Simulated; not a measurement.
# How fast a defect catches an electron: V_O(2) in Li₂Si₂O₅

An O vacancy (V_O(2)) in Li₂Si₂O₅ (Ccc2), in a supercell of 216 atoms. It takes up an electron and goes from charge +1 to 0, without light: the energy goes into the lattice (PBEsol curves).

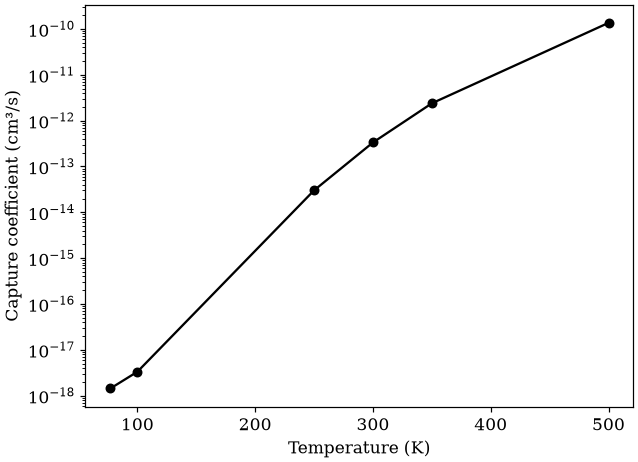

At 300 K the coefficient is 3.3 × 10⁻¹³ cm³/s. With 1 × 10¹⁶ such defects per cm³ a free electron would last about 0.00030 s if nothing else caught it; capture with light isn't counted. From 77 to 500 K it changes by a factor of 9.5 × 10⁷, upwards, as is usual for capture by vibrations. Only one effective coordinate of the defect is counted, no long-range polar vibration of the host. In PBEsol each capture sets 4.74 eV free, which goes into vibrations; as the gap is too small there, the true figure may well be larger. Such rates depend exponentially on the curves, so errors of a power of ten or more are common, and a semilocal functional misplaces the level.

Values given without a source come from calculations.

Wall times in the study that this comes from, which may hold more runs than are used here, all on 4 threads of Arm Neoverse V2, shared host:

| run | level | formula | atoms | charge | k-mesh | cutoff | runs | wall time |
| --- | --- | --- | --- | --- | --- | --- | --- | --- |
| relaxation of atoms | PBEsol, spin-polarised | Li48Si48O119 | 215 | +1 | 1×1×1 | 420 eV | 1 | 19 min |
| relaxation of atoms | PBEsol | Li48Si48O119 | 215 | 0 | 1×1×1 | 420 eV | 1 | 9.1 min |
| relaxation of atoms | PBEsol | Li2Si2O5 | 108 | 0 | 2×1×1 | 420 eV | 1 | 46 s |
| SCF and fields at the nuclei, from a saved state | PBEsol, spin-polarised | Li48Si48O119 | 215 | +1 | 1×1×1 | 420 eV | 1 | 2.1 min |
| SCF, from a saved state | PBEsol | Li48Si48O119 | 215 | 0 | 1×1×1 | 420 eV | 11 | 42 to 88 s each |
| SCF | PBEsol | Li2Si2O5 | 108 | 0 | 2×1×1 | 420 eV | 1 | 44 s |
| SCF and bands | PBEsol | Li2Si2O5 | 18 | 0 | 5×5×6 | 420 eV | 2 | 42 to 71 s each |
| SCF, from a saved state | PBEsol, spin-polarised | Li48Si48O119 | 215 | +1 | 1×1×1 | 420 eV | 9 | 88 s to 4.7 min each |
| SCF | PBEsol | Li48Si48O119 | 215 | 0 | 1×1×1 | 820 eV | 1 | 4 min |
| SCF, from a saved state | PBEsol | Li48Si48O119 | 215 | 0 | 1×1×1 | 820 eV | 4 | 3.6 to 3.9 min each |
| SCF and states at listed k-points, from a saved state | PBEsol | Li2Si2O5 | 18 | 0 | 5×5×6 | 420 eV | 1 | 8.4 s |
| capture-carriers (post-processing) | PBEsol | Li48Si48O119 | 215 | 0 | – | – | 1 | 0.59 s |

Each time is that of one step. Some steps read the files of earlier runs, which need not all be listed here.
